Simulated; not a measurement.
# Structure of C

C, trigonal, space group R3̄m (No. 166), with a = 2.458 Å and c = 9.799 Å. The picture shows the structure after relaxing cell and atoms with PBEsol with D3(BJ) dispersion.

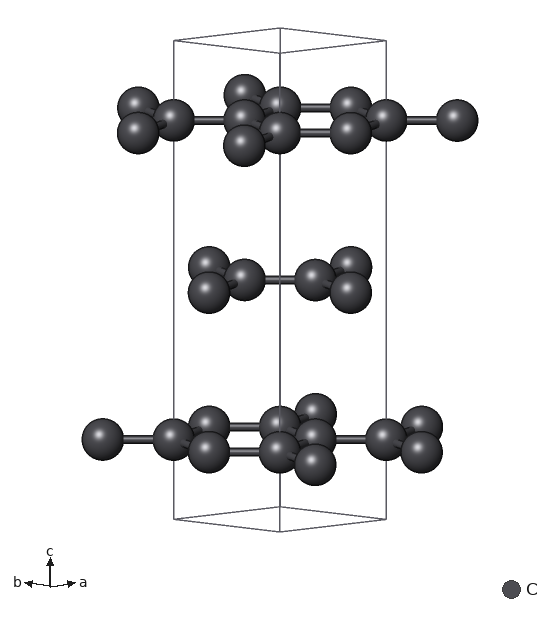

The frame is the conventional cell. Atoms beyond the cell are drawn where they complete the neighbours of those inside.

Each C has three C neighbours, 1.42 Å away, in a flat triangle. The bonds drawn link the atoms into layers; none run from one layer to the next.

With 6 formula units in a cell of 51.3 Å³ the density is 2.33 g/cm³. Whether C takes this structure at room conditions isn't tested here.

The run (cell relaxation, PBEsol+D3(BJ), C, 2 atoms, k-mesh 12×12×12, cutoff 420 eV) took 3.2 s on 4 threads of Arm Neoverse V1, shared host.
